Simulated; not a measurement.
# NiC₄O₃ (triplet): geometry optimisation

Aim: relax a generated start of NiC₄O₃ (triplet) and see which bonds hold.

Method: UKS PBE0/def2-SVP; program: unnamed code, Gaussian basis.

## (1) Starting geometry

8 atoms, charge 0, spin multiplicity 3.

Atoms are counted from 1 here; the program's logs count them from 0.

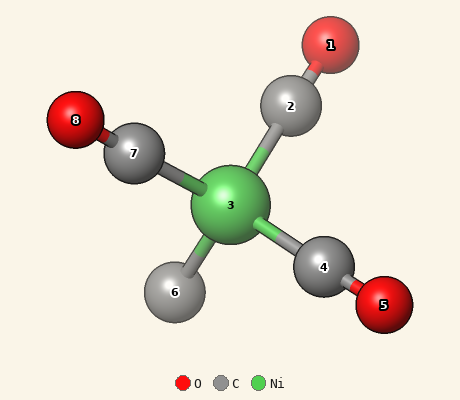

As it starts; oxygen red, carbon grey, nickel green; atoms are numbered from 1 in the order of the file.

The start is a generated structure. Sticks and bond lists go by distance. 

## (2) Relaxation

in.yaml reads:

```yaml
crystal:
  periodic: [false, false, false]
  atoms:
    - {symbol: O, position_ang: [2.291700, -1.759240, -0.511410]}
    - {symbol: C, position_ang: [1.409650, -1.082660, -0.296000]}
    - {symbol: Ni, position_ang: [-0.007650, 0.009350, 0.005910]}
    - {symbol: C, position_ang: [-1.035010, 0.021480, -1.491160]}
    - {symbol: O, position_ang: [-1.640850, 0.027610, -2.447870]}
    - {symbol: C, position_ang: [0.576010, 1.688540, 0.378950]}
    - {symbol: C, position_ang: [-0.965790, -0.609240, 1.419660]}
    - {symbol: O, position_ang: [-1.562370, -1.022820, 2.288620]}
basis:
  gaussian: {orbitals: def2-SVP}
magnetization: {spin_polarized: true, initial_magnetization: 2}
hamiltonian: {xc: pbe0}
relax: {f_tol: 0.01, max_steps: 150}
```

Run with:

```sh
dft run in.yaml --threads 1 --pin off --events-out ev --progress --plain --max-ram 24576MiB --backend cuda --devices 0, --max-vram 18GiB
```

Output:

```text
Functional definition: PBE0
  name "PBE0"
  cite "Adamo & Barone, J. Chem. Phys. 110, 6158 (1999) doi:10.1063/1.478522"
  cite "Perdew, Burke & Ernzerhof, Phys. Rev. Lett. 77, 3865 (1996) doi:10.1103/PhysRevLett.77.3865"
  parent pbe
  parameter a = 0.25
  parameter kappa = 0.804
  parameter beta = 0.06672455060314922
  exchange = (1 - a)*pbe_x(kappa = kappa, mu = beta*pi^2/3) + a*exact_x
  correlation = pbe_c(beta = beta)
1448 factors; integrals over basis functions are off by at most 2.3e-4 eV
mean field evaluation 1: about -51289.7477 eV, gradient 4.5e1 eV
mean field evaluation 2: about -50955.7918 eV, gradient 3.2e2 eV
mean field evaluation 4: about -51295.2123 eV, gradient 1.8e1 eV
mean field evaluation 8: about -51296.3198 eV, gradient 2.7e-1 eV
mean field evaluation 16: about -51296.4936 eV, gradient 9.9e-2 eV
mean field evaluation 32: about -51296.4967 eV, gradient 8.3e-3 eV
mean field evaluation 64: about -51296.4964 eV, gradient 1.3e-2 eV
mean field -51296.49671800 eV, -1885.1114843723 hartree, gradient 2.3e-9 eV, S^2 2.084482; 6 other end points of the search recorded, 0 dependent functions left out
the calculation of the forces begins
reference -51296.49674171 eV, -1885.1114852435 hartree; 39, 37 occupied and 90, 92 virtual orbitals, 1448 factors
relax step   1: F+E_penalty+E_count = -51296.49671800 eV  Δ(F+E_penalty+E_count) = +0.000e0 eV  max|allowed force component| = 5.291e-1 eV/Å  Δτ_max = 0.0000 Å  (323 SCF iters, accepted)
these checks for a lower state are left out or cut short: starts, cluster_reference, orbital_swaps, neighbouring_geometries, increment
1448 factors; integrals over basis functions are off by at most 2.3e-4 eV
mean field evaluation 96: about -51296.5311 eV, gradient 1.3e-5 eV
mean field -51296.53112801 eV, -1885.1127489166 hartree, gradient 5.7e-6 eV, S^2 2.075116; 0 other end points of the search recorded, 0 dependent functions left out
the calculation of the forces begins
reference -51296.53115291 eV, -1885.1127498320 hartree; 39, 37 occupied and 90, 92 virtual orbitals, 1448 factors
relax step   2: F+E_penalty+E_count = -51296.53112801 eV  Δ(F+E_penalty+E_count) = -3.441e-2 eV  max|allowed force component| = 3.994e-1 eV/Å  Δτ_max = 0.0648 Å  (92 SCF iters, accepted)
these checks for a lower state are left out or cut short: starts, cluster_reference, orbital_swaps, neighbouring_geometries, increment
1448 factors; integrals over basis functions are off by at most 2.3e-4 eV
mean field -51296.54786456 eV, -1885.1133639736 hartree, gradient 2.7e-7 eV, S^2 2.064903; 0 other end points of the search recorded, 0 dependent functions left out
the calculation of the forces begins
reference -51296.54789154 eV, -1885.1133649652 hartree; 39, 37 occupied and 90, 92 virtual orbitals, 1448 factors
relax step   3: F+E_penalty+E_count = -51296.54786456 eV  Δ(F+E_penalty+E_count) = -1.674e-2 eV  max|allowed force component| = 2.735e-1 eV/Å  Δτ_max = 0.0675 Å  (144 SCF iters, accepted)
these checks for a lower state are left out or cut short: starts, cluster_reference, orbital_swaps, neighbouring_geometries, increment
1448 factors; integrals over basis functions are off by at most 2.3e-4 eV
mean field evaluation 128: about -51296.5544 eV, gradient 8.0e-8 eV
mean field -51296.55438615 eV, -1885.1136036377 hartree, gradient 8.0e-8 eV, S^2 2.063556; 0 other end points of the search recorded, 0 dependent functions left out
the calculation of the forces begins
reference -51296.55441389 eV, -1885.1136046571 hartree; 39, 37 occupied and 90, 92 virtual orbitals, 1448 factors
relax step   4: F+E_penalty+E_count = -51296.55438615 eV  Δ(F+E_penalty+E_count) = -6.522e-3 eV  max|allowed force component| = 2.008e-1 eV/Å  Δτ_max = 0.0253 Å  (148 SCF iters, accepted)
these checks for a lower state are left out or cut short: starts, cluster_reference, orbital_swaps, neighbouring_geometries, increment
1448 factors; integrals over basis functions are off by at most 2.3e-4 eV
mean field -51296.56168240 eV, -1885.1138717700 hartree, gradient 1.9e-7 eV, S^2 2.063879; 0 other end points of the search recorded, 0 dependent functions left out
the calculation of the forces begins
reference -51296.56171161 eV, -1885.1138728434 hartree; 39, 37 occupied and 90, 92 virtual orbitals, 1448 factors
relax step   5: F+E_penalty+E_count = -51296.56168240 eV  Δ(F+E_penalty+E_count) = -7.296e-3 eV  max|allowed force component| = 3.349e-1 eV/Å  Δτ_max = 0.0566 Å  (144 SCF iters, accepted)
these checks for a lower state are left out or cut short: starts, cluster_reference, orbital_swaps, neighbouring_geometries, increment
1448 factors; integrals over basis functions are off by at most 2.3e-4 eV
mean field -51296.56499239 eV, -1885.1139934099 hartree, gradient 1.6e-7 eV, S^2 2.064862; 0 other end points of the search recorded, 0 dependent functions left out
the calculation of the forces begins
reference -51296.56502252 eV, -1885.1139945169 hartree; 39, 37 occupied and 90, 92 virtual orbitals, 1448 factors
relax step   6: F+E_penalty+E_count = -51296.56499239 eV  Δ(F+E_penalty+E_count) = -3.310e-3 eV  max|allowed force component| = 9.342e-2 eV/Å  Δτ_max = 0.0357 Å  (145 SCF iters, accepted)
these checks for a lower state are left out or cut short: starts, cluster_reference, orbital_swaps, neighbouring_geometries, increment
1448 factors; integrals over basis functions are off by at most 2.3e-4 eV
mean field evaluation 160: about -51296.3929 eV, gradient 1.9e0 eV
mean field -51296.56551970 eV, -1885.1140127880 hartree, gradient 2.2e-6 eV, S^2 2.064841; 0 other end points of the search recorded, 0 dependent functions left out
the calculation of the forces begins
reference -51296.56555032 eV, -1885.1140139133 hartree; 39, 37 occupied and 90, 92 virtual orbitals, 1448 factors
relax step   7: F+E_penalty+E_count = -51296.56551970 eV  Δ(F+E_penalty+E_count) = -5.273e-4 eV  max|allowed force component| = 1.543e-2 eV/Å  Δτ_max = 0.0254 Å  (90 SCF iters, accepted)
these checks for a lower state are left out or cut short: starts, cluster_reference, orbital_swaps, neighbouring_geometries, increment
1448 factors; integrals over basis functions are off by at most 2.3e-4 eV
mean field -51296.56555769 eV, -1885.1140141840 hartree, gradient 2.1e-6 eV, S^2 2.064864; 0 other end points of the search recorded, 0 dependent functions left out
the calculation of the forces begins
reference -51296.56558835 eV, -1885.1140153109 hartree; 39, 37 occupied and 90, 92 virtual orbitals, 1448 factors
relax step   8: F+E_penalty+E_count = -51296.56555769 eV  Δ(F+E_penalty+E_count) = -3.799e-5 eV  max|allowed force component| = 5.436e-3 eV/Å  Δτ_max = 0.0041 Å  (86 SCF iters, accepted)
1448 factors; integrals over basis functions are off by at most 2.3e-4 eV
mean field evaluation 192: about -51289.2599 eV, gradient 4.6e1 eV
mean field evaluation 224: about -51296.5321 eV, gradient 1.6e-1 eV
mean field -51296.56555769 eV, -1885.1140141840 hartree, gradient 2.1e-6 eV, S^2 2.064864; 7 other end points of the search recorded, 0 dependent functions left out
the calculation of the forces begins
reference -51296.56558835 eV, -1885.1140153109 hartree; 39, 37 occupied and 90, 92 virtual orbitals, 1448 factors
Total energy: -51296.56558835 eV, -1885.1140153109 hartree
Atom 0 at     2.437413    -1.671560    -0.517693 Å, force    -0.003823    -0.000171    -0.002468 eV/Å
Atom 1 at     1.455900    -1.124980    -0.346486 Å, force     0.005436    -0.000177     0.004187 eV/Å
Atom 2 at    -0.038005    -0.133559    -0.050153 Å, force    -0.000519     0.000636    -0.001683 eV/Å
Atom 3 at    -1.038083     0.004630    -1.562120 Å, force    -0.004840     0.004025     0.000006 eV/Å
Atom 4 at    -1.644940     0.178269    -2.507077 Å, force     0.003175    -0.003262     0.000617 eV/Å
Atom 5 at     0.459831     1.493315     0.428754 Å, force    -0.000266    -0.000615     0.001094 eV/Å
Atom 6 at    -1.008677    -0.656503     1.460454 Å, force    -0.002304    -0.002639     0.002828 eV/Å
Atom 7 at    -1.557749    -0.816592     2.441022 Å, force     0.003142     0.002203    -0.004581 eV/Å
Dipole moment:    -0.085620    -0.259292    -0.063994 e Å
```

Run time: 52 s. Hardware: 1 × NVIDIA H100 80GB HBM3 with 1 thread of AMD EPYC 7R13 (Zen 3), shared host; peak host memory 7.3 GiB.

The steps of the relaxation:

```tsv
step	energy from step 1 (eV)	largest force component (eV/Å)
1	0.0000	0.5291
2	-0.0344	0.3994
3	-0.0511	0.2735
4	-0.0577	0.2008
5	-0.0650	0.3349
6	-0.0683	0.0934
7	-0.0688	0.0154
8	-0.0688	0.0054
```

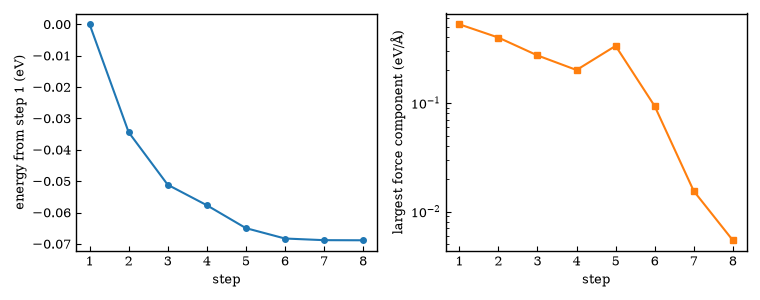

Energy and force, step by step.

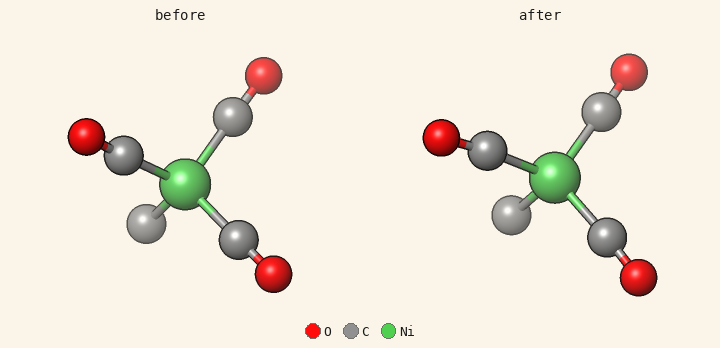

The geometry before (left) and after (right).

Bond lengths before and after, largest changes first:

```tsv
bond	before (Å)	after (Å)	change (Å)
Ni3–C7	1.816	1.870	+0.054
Ni3–C6	1.816	1.767	-0.049
O1–C2	1.132	1.136	+0.004
C4–O5	1.132	1.136	+0.004
C7–O8	1.132	1.135	+0.003
C2–Ni3	1.814	1.817	+0.003
Ni3–C4	1.816	1.818	+0.002
```

Mulliken charges at the end point, from the report:

```tsv
atom	value (e)
O1	-0.02
C2	0.19
Ni3	-0.53
C4	0.19
O5	-0.01
C6	0.00
C7	0.18
O8	-0.01
```

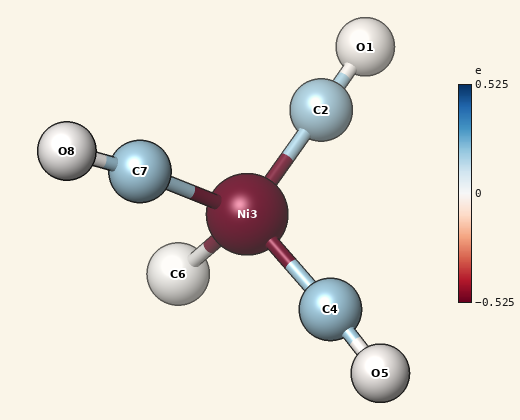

Mulliken charges at the end point, from the report, as colours on the atoms.

At the end: Bond lengths: O1–C2 1.136 Å, C2–Ni3 1.817 Å, Ni3–C4 1.818 Å, Ni3–C6 1.767 Å, Ni3–C7 1.870 Å, C4–O5 1.136 Å, C7–O8 1.135 Å. Angles: O1–C2–Ni3 175.5°, C2–Ni3–C4 111.0°, C2–Ni3–C6 108.3°, C2–Ni3–C7 113.9°, C4–Ni3–C6 108.1°, C4–Ni3–C7 114.0°, C6–Ni3–C7 100.6°, Ni3–C4–O5 175.5°, Ni3–C7–O8 171.2°.

## (3) Outcome

| quantity | value |
| --- | --- |
| steps | 8 |
| energy gained | 0.069 eV |
| shift from the start (rms) | 0.165 Å |
| total energy | -51296.5656 eV |
| dipole moment | 1.35 D |
| ⟨S²⟩ | 2.065 |

The bonds of the start are those of the end. Ni3–C7 went from 1.816 to 1.870 Å. No vibrations were run, so this is a stationary point, not a proven minimum, and this spin need not be the ground state's.
